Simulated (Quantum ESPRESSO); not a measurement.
# BAs (F-43m): zone-centre phonons

Aim: the zone-centre modes of BAs (F-43m).

Method: DFT LDA, scalar-relativistic, plane waves, GBRV ultrasoft pseudopotentials, in Quantum ESPRESSO 7.5.

Experimental background.

“Thermal expansion coefficients of high thermal conducting BAs and BP materials” (2019, arxiv:1906.04101) reports for BAs, zinc blende, by single-crystal XRD (Mo K-alpha) (CVT-grown single crystal, 100 K): lattice constant a (cubic a at 100 K) 4.7741 ± 0.0015 Å.

“Basic Physical Properties of Cubic Boron Arsenide” (2019, arxiv:1911.11281) reports for BAs, zinc blende, by UV-visible absorption (single crystal grown by chemical vapor transport, 300 K): band gap (indirect optical gap from absorption edge) 1.82 eV [room-temperature optical absorption edge, not a zero-temperature fundamental gap].

## (1) Starting point

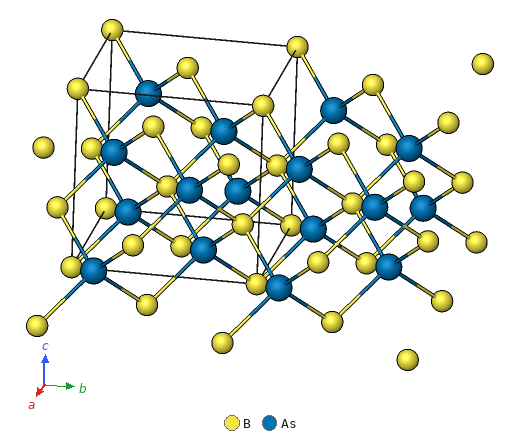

Start, viewed slightly off an axis; boron yellow, arsenic blue. 2×2×1 cells are drawn. This picture shows the conventional cell, with its axes. Bonds to atoms that aren't drawn are left out. Some periodic images of atoms are drawn too.

## (2) A first look

A cheap run with smearing and empty bands tells whether the crystal has a gap, which decides between fixed occupations and smearing later on.

Input file probe.in:

```
&CONTROL
  calculation = 'scf'
  prefix      = 'x'
  outdir      = './tmp'
  pseudo_dir  = './pseudo'
  tprnfor     = .true.
  tstress     = .true.
  verbosity   = 'high'
/
&SYSTEM
  ibrav       = 0
  nat         = 2
  ntyp        = 2
  ecutwfc     = 40.0
  ecutrho     = 240.0
  occupations = 'smearing'
  smearing    = 'gaussian'
  degauss     = 0.01
/
&ELECTRONS
  conv_thr         = 1.0d-07
  mixing_beta      = 0.7
  electron_maxstep = 100
/
ATOMIC_SPECIES
 B      10.8100  B.upf
 As     74.9216  As.upf
CELL_PARAMETERS angstrom
     0.000000000    2.388500000    2.388500000
     2.388500000    0.000000000    2.388500000
     2.388500000    2.388500000    0.000000000
ATOMIC_POSITIONS crystal
 B      0.000000000   0.000000000   0.000000000
 As     0.250000000   0.250000000   0.250000000
K_POINTS automatic
 6 6 6 0 0 0
```

Run with:

```
OMP_NUM_THREADS=1 mpirun -n 4 pw.x -nk 4 -in probe.in > probe.out
```

Log:

```text
[banners, grids, parts of the stress and lines that vanish by symmetry left out]
Program PWSCF v.7.5
     Message from routine setup:
     using ibrav=0 with symmetry is DISCOURAGED, use correct ibrav instead
[...]
kinetic-energy cutoff     =      40.0000  Ry
     charge density cutoff     =     240.0000  Ry
     scf convergence threshold =      1.0E-07
[...]
Exchange-correlation= SLA  PZ   NOGX NOGC
                           (   1   1   0   0   0   0   0)
[...]
24 Sym. Ops. (no inversion) found
[...]
(     0          1          0      )
                  (     0          0          1      )
[...]
( -0.0000000  1.0000000  0.0000000 )
                  ( -0.0000000  0.0000000  1.0000000 )
[...]
(     1          0         -1      )
                  (     0          0         -1      )
[...]
(  0.0000000  1.0000000 -0.0000000 )
[...]
(     1         -1          0      )
                  (     0         -1          0      )
[...]
(  0.0000000 -0.0000000  1.0000000 )
                  (  0.0000000 -1.0000000  0.0000000 )
[...]
number of k points=    16  Gaussian smearing, width (Ry)=  0.0100
[...]
End of self-consistent calculation
[...]
the Fermi energy is     8.9632 ev
!    total energy              =     -46.19060100 Ry
[...]
convergence has been achieved in   6 iterations
[...]
atom    1 type  1   force =     0.00000000   -0.00000000   -0.00000000
     atom    2 type  2   force =    -0.00000000    0.00000000    0.00000000
[...]
Total force =     0.000000     Total SCF correction =     0.000000
[...]
total   stress  (Ry/bohr**3)                   (kbar)     P=      -25.50
[...]
XML data file, charge density, pseudopotentials, collected wavefunctions

   JOB DONE.
```

Run time: 1.9 s. Hardware: 4 MPI ranks of Intel Xeon Platinum 8375C at 2.90GHz (Ice Lake), shared host.

Numbers from this step:

- volume per atom: 13.63 Å³
- pressure: -2.55 GPa
- gap on the k-mesh: 1.222 eV

A gap of 1.2 eV opens on this mesh, so the crystal is taken as an insulator; the start stands at -2.5 GPa.

## (3) Relaxing the cell and atoms

The relaxation runs at a cutoff a fifth above that of the response, since stress converges more slowly with the basis than frequencies do. Forces and stress are brought to rest with tight thresholds.

Input file relax.in:

```
&CONTROL
  calculation   = 'vc-relax'
  prefix        = 'x'
  outdir        = './tmp'
  pseudo_dir    = './pseudo'
  tprnfor       = .true.
  tstress       = .true.
  forc_conv_thr = 2.0d-05
  etot_conv_thr = 1.0d-07
  nstep         = 40
/
&SYSTEM
  ibrav       = 0
  nat         = 2
  ntyp        = 2
  ecutwfc     = 48
  ecutrho     = 288.0
  occupations = 'fixed'
  nbnd        = 6
/
&ELECTRONS
  conv_thr         = 1.0d-11
  mixing_beta      = 0.7
  electron_maxstep = 100
/
&IONS
/
&CELL
  press_conv_thr = 0.2
/
ATOMIC_SPECIES
 B      10.8100  B.upf
 As     74.9216  As.upf
CELL_PARAMETERS angstrom
     0.000000000    2.388500000    2.388500000
     2.388500000    0.000000000    2.388500000
     2.388500000    2.388500000    0.000000000
ATOMIC_POSITIONS crystal
 B      0.000000000   0.000000000   0.000000000
 As     0.250000000   0.250000000   0.250000000
K_POINTS automatic
 8 8 8 0 0 0
```

Run with:

```
OMP_NUM_THREADS=1 mpirun -n 4 pw.x -nk 4 -in relax.in > relax.out
```

Log:

```text
[banners, grids, parts of the stress and lines that vanish by symmetry left out]
[banner, memory and clock lines left out]
Program PWSCF v.7.5

[...]
kinetic-energy cutoff     =      48.0000  Ry
     charge density cutoff     =     288.0000  Ry
     scf convergence threshold =      1.0E-11
[...]
energy convergence thresh.=      1.0E-07
     force convergence thresh. =      2.0E-05
     press convergence thresh. =      2.0E-01
     Exchange-correlation= SLA  PZ   NOGX NOGC
                           (   1   1   0   0   0   0   0)
[...]
24 Sym. Ops. (no inversion) found
[...]
number of k points=    29
[...]
End of self-consistent calculation
[...]
highest occupied, lowest unoccupied level (ev):     8.3682    9.5031
!    total energy              =     -46.19199929 Ry
[...]
convergence has been achieved in  12 iterations
[...]
atom    1 type  1   force =    -0.00000000    0.00000000    0.00000000
     atom    2 type  2   force =     0.00000000    0.00000000   -0.00000000
     Total force =     0.000000     Total SCF correction =     0.000000
[...]
total   stress  (Ry/bohr**3)                   (kbar)     P=      -26.24
[...]
number of bfgs steps    =   0
[...]
CELL_PARAMETERS (angstrom)
[...]
ATOMIC_POSITIONS (crystal)
B                0.0000000000        0.0000000000       -0.0000000000
As               0.2500000000        0.2500000000        0.2500000000
[...]
New effective cutoffs (rho, wfc):  289.37   48.42
[...]
End of self-consistent calculation
[...]
highest occupied, lowest unoccupied level (ev):     8.5496    9.6732
!    total energy              =     -46.19227911 Ry
[...]
convergence has been achieved in   8 iterations
[...]
atom    1 type  1   force =     0.00000000    0.00000000    0.00000000
     atom    2 type  2   force =     0.00000000   -0.00000000    0.00000000
     Total force =     0.000000     Total SCF correction =     0.000000
[...]
total   stress  (Ry/bohr**3)                   (kbar)     P=       -7.47
[...]
number of bfgs steps    =   1
[...]
CELL_PARAMETERS (angstrom)
[...]
ATOMIC_POSITIONS (crystal)
B                0.0000000000        0.0000000000       -0.0000000000
As               0.2500000000        0.2500000000        0.2500000000
[...]
New effective cutoffs (rho, wfc):  290.39   48.59
[...]
End of self-consistent calculation
[...]
highest occupied, lowest unoccupied level (ev):     8.6216    9.7408
!    total energy              =     -46.19230275 Ry
[...]
convergence has been achieved in   9 iterations
[...]
atom    1 type  1   force =     0.00000000    0.00000000    0.00000000
     atom    2 type  2   force =    -0.00000000    0.00000000   -0.00000000
     Total force =     0.000000     Total SCF correction =     0.000000
[...]
total   stress  (Ry/bohr**3)                   (kbar)     P=        0.22
[...]
number of bfgs steps    =   2
[...]
CELL_PARAMETERS (angstrom)
[...]
ATOMIC_POSITIONS (crystal)
B                0.0000000000        0.0000000000       -0.0000000000
As               0.2500000000        0.2500000000        0.2500000000
[...]
New effective cutoffs (rho, wfc):  290.36   48.59
[...]
End of self-consistent calculation
[...]
highest occupied, lowest unoccupied level (ev):     8.6196    9.7388
!    total energy              =     -46.19230277 Ry
[...]
convergence has been achieved in   6 iterations
[...]
atom    1 type  1   force =     0.00000000    0.00000000    0.00000000
     atom    2 type  2   force =     0.00000000   -0.00000000    0.00000000
     Total force =     0.000000     Total SCF correction =     0.000000
[...]
total   stress  (Ry/bohr**3)                   (kbar)     P=       -0.00
[...]
bfgs converged in   4 scf cycles and   3 bfgs steps
[...]
End of BFGS Geometry Optimization
     Final enthalpy           =     -46.1923027678 Ry
     File ./tmp/x.bfgs deleted, as requested
[...]
CELL_PARAMETERS (angstrom)
[...]
ATOMIC_POSITIONS (crystal)
B                0.0000000000        0.0000000000       -0.0000000000
As               0.2500000000        0.2500000000        0.2500000000
[...]
Final scf calculation at the relaxed structure.
[...]
kinetic-energy cutoff     =      48.0000  Ry
     charge density cutoff     =     288.0000  Ry
     scf convergence threshold =      1.0E-13
[...]
press convergence thresh. =      2.0E-01
     Exchange-correlation= SLA  PZ   NOGX NOGC
                           (   1   1   0   0   0   0   0)
[...]
24 Sym. Ops. (no inversion) found
[...]
number of k points=    29
[...]
End of self-consistent calculation
[...]
highest occupied, lowest unoccupied level (ev):     8.6197    9.7389
!    total energy              =     -46.19228669 Ry
[...]
convergence has been achieved in  15 iterations
[...]
atom    1 type  1   force =     0.00000000   -0.00000000   -0.00000000
     atom    2 type  2   force =     0.00000000    0.00000000    0.00000000
     Total force =     0.000000     Total SCF correction =     0.000000
[...]
total   stress  (Ry/bohr**3)                   (kbar)     P=        0.08
[...]
XML data file, charge density, pseudopotentials, collected wavefunctions
```

It took 9.4 s on 4 MPI ranks.

The steps of the relaxation:

```tsv
step	energy less that of the first step (eV)	largest force (eV/Å)	pressure (GPa)	volume (Å³)
1	0.0000	0.0000	-2.62	27.25
2	-0.0038	0.0000	-0.75	26.89
3	-0.0041	0.0000	0.02	26.75
4	-0.0041	0.0000	0.00	26.75
5	-0.0039	0.0000	0.01	26.75
```

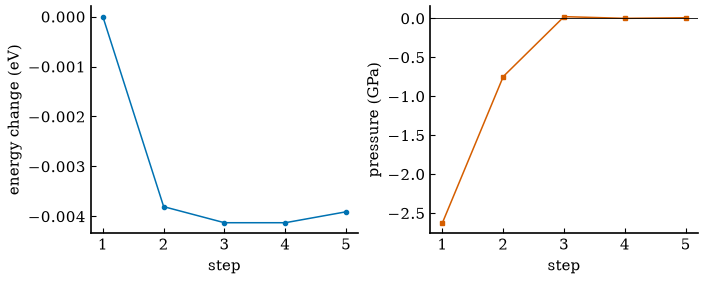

Energy and pressure along the relaxation.

```tsv
conventional cell, symmetrised	before	after	change
a (Å)	4.777	4.748	-0.6 %
b (Å)	4.777	4.748	-0.6 %
c (Å)	4.777	4.748	-0.6 %
volume (Å³/atom)	13.63	13.38	-1.8 %
```

Final coordinates:

```cif
data_structure
_symmetry_space_group_name_H-M 'P 1'
_symmetry_Int_Tables_number 1
_cell_length_a 3.3570
_cell_length_b 3.3570
_cell_length_c 3.3570
_cell_angle_alpha 60.000
_cell_angle_beta 60.000
_cell_angle_gamma 60.000
_cell_volume 26.75
loop_
_atom_site_label
_atom_site_type_symbol
_atom_site_fract_x
_atom_site_fract_y
_atom_site_fract_z
_atom_site_occupancy
B1 B 0.00000 0.00000 0.00000 1
As2 As 0.25000 0.25000 0.25000 1
```

The last row of the table of steps is pw.x's closing run on a basis chosen anew for the final cell, so its energy can jump.

Numbers from this step:

* volume per atom: 13.38 Å³
* pressure: 0.008 GPa
* gap on the k-mesh: 1.119 eV

The volume changes by -1.8 % from the cell with which this run began.

## (4) Ground state

The response is built on this ground state, so it is converged far tighter than an energy would need. With a gap, occupations are fixed, which also allows the response to an electric field.

Input file scf.in:

```
&CONTROL
  calculation = 'scf'
  prefix      = 'x'
  outdir      = './tmp'
  pseudo_dir  = './pseudo'
  tprnfor     = .true.
  tstress     = .true.
/
&SYSTEM
  ibrav       = 0
  nat         = 2
  ntyp        = 2
  ecutwfc     = 40.0
  ecutrho     = 240.0
  occupations = 'fixed'
  nbnd        = 6
/
&ELECTRONS
  conv_thr         = 1.0d-12
  mixing_beta      = 0.7
  electron_maxstep = 100
/
ATOMIC_SPECIES
 B      10.8100  B.upf
 As     74.9216  As.upf
CELL_PARAMETERS angstrom
     0.000000000    2.373788356    2.373788356
     2.373788356    0.000000000    2.373788356
     2.373788356    2.373788356    0.000000000
ATOMIC_POSITIONS crystal
 B      0.000000000   0.000000000   0.000000000
 As     0.250000000   0.250000000   0.250000000
K_POINTS automatic
 8 8 8 0 0 0
```

Run with:

```
OMP_NUM_THREADS=1 mpirun -n 4 pw.x -nk 4 -in scf.in > scf.out
```

Log:

```text
[banners, grids, parts of the stress and lines that vanish by symmetry left out]
[banner, memory and clock lines left out]
Program PWSCF v.7.5

[...]
kinetic-energy cutoff     =      40.0000  Ry
     charge density cutoff     =     240.0000  Ry
     scf convergence threshold =      1.0E-12
[...]
Exchange-correlation= SLA  PZ   NOGX NOGC
                           (   1   1   0   0   0   0   0)
[...]
24 Sym. Ops. (no inversion) found
[...]
number of k points=    29
[...]
End of self-consistent calculation
[...]
highest occupied, lowest unoccupied level (ev):     8.6203    9.7394
!    total energy              =     -46.19212256 Ry
[...]
convergence has been achieved in  13 iterations
[...]
atom    1 type  1   force =    -0.00000000   -0.00000000    0.00000000
     atom    2 type  2   force =     0.00000000   -0.00000000   -0.00000000
     Total force =     0.000000     Total SCF correction =     0.000000
[...]
total   stress  (Ry/bohr**3)                   (kbar)     P=        0.42
[...]
XML data file, charge density, pseudopotentials, collected wavefunctions
```

It took 2.7 s on 4 MPI ranks.

Read from the output:

| Item | Value |
| --- | --- |
| pressure | 0.042 GPa |

The cell stands at 0.042 GPa, close enough for phonons.

(Part 1 of 2 ends here.)

[Host names and launcher messages were left out of these logs when they were recorded.]

[Logs are printed without paths, hosts, clocks, repeated set-up lines and the standing remarks that a program may print on its own settings, such as how far it seeks lower states.]

[Hosts, paths, dates, database ids (printed as entryN), source tags and the programs' standing remarks are cut or masked in the printed files.]
